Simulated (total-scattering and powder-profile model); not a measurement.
# BP: G(r) from the crystal structure

BP (space group F4̄3m, No. 216); a = 4.538 Å. G(r) = 4πr(ρ(r) − ρ₀) was simulated for X-rays from the atoms' positions and thermal motion, cut at Q = 20 Å⁻¹ as a measurement would be.

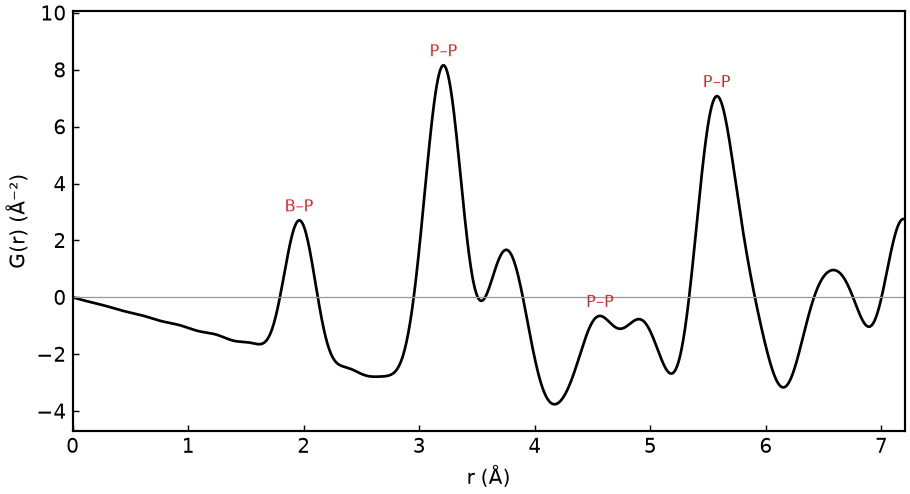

B–P pairs make the first peak, at 1.96 Å. In the structure B has four P neighbours at 1.97 Å. Next come B–B pairs at 3.21 Å and P–P pairs at 3.21 Å. With X-rays a pair counts by the product of its electrons: P–P weighs 9.0 times as much as B–B. Below the first distance there are no pairs, so G(r) falls along −4πρ₀r, here with ρ₀ = 0.086 atoms/Å³; the ripples on that line and between the peaks come from the cut at Q = 20 Å⁻¹.

| pair | distance (Å) | neighbours per first atom |
| --- | --- | --- |
| B–P | 1.97 | 4 |
| B–B | 3.21 | 12 |
| P–P | 3.21 | 12 |
| B–P | 3.76 | 12 |
| B–B | 4.54 | 6 |
| P–P | 4.54 | 6 |
| B–P | 4.95 | 12 |
